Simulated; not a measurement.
# Neighbours in CuCl, shell by shell

CuCl, hexagonal, space group P6₃mc (No. 186); a = 3.846 Å and c = 6.318 Å. This is the relaxed structure, by HSE06.

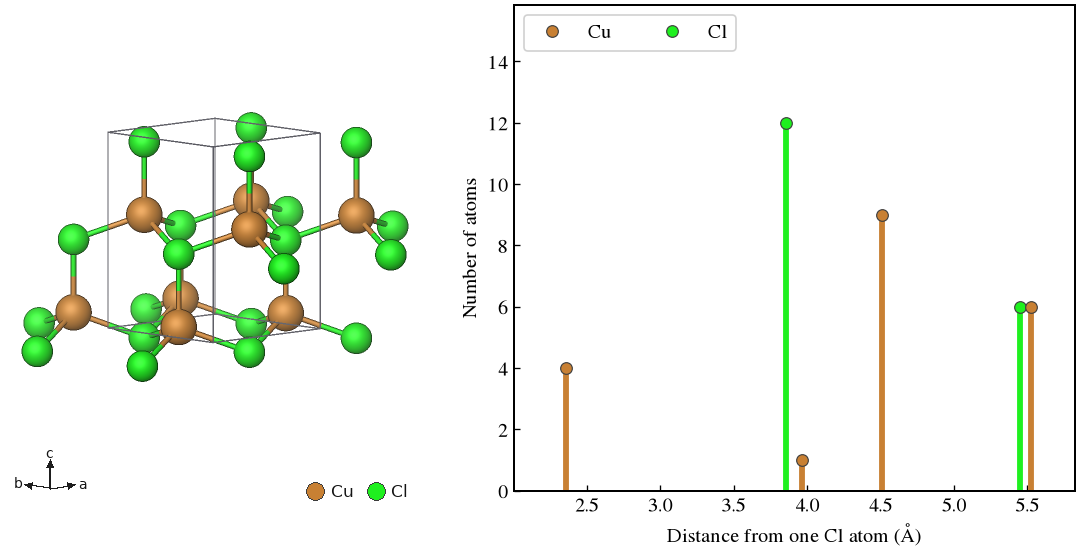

Counting outward from one Cl, the atoms come in shells: 4 Cu at 2.36 Å, 12 Cl at 3.85 Å, 1 Cu at 3.96 Å and 9 Cu at 4.51 Å. These are the distances at which a pair distribution function of the crystal peaks. The nearest other Cl atoms lie 3.85 Å away, 1.63 times as far as the first shell.

```
distance (Å)  element  atoms
       2.360       Cu      4
       3.854       Cl     12
       3.964       Cu      1
       4.510       Cu      9
       5.450       Cl      6
       5.523       Cu      6
```

CuCl normally takes another structure (F4̄3m).

The run (cell relaxation, HSE06, CuCl, 4 atoms, k-mesh 6×6×4, cutoff 420 eV) took 3 min on 4 threads of Arm Neoverse V2, shared host.
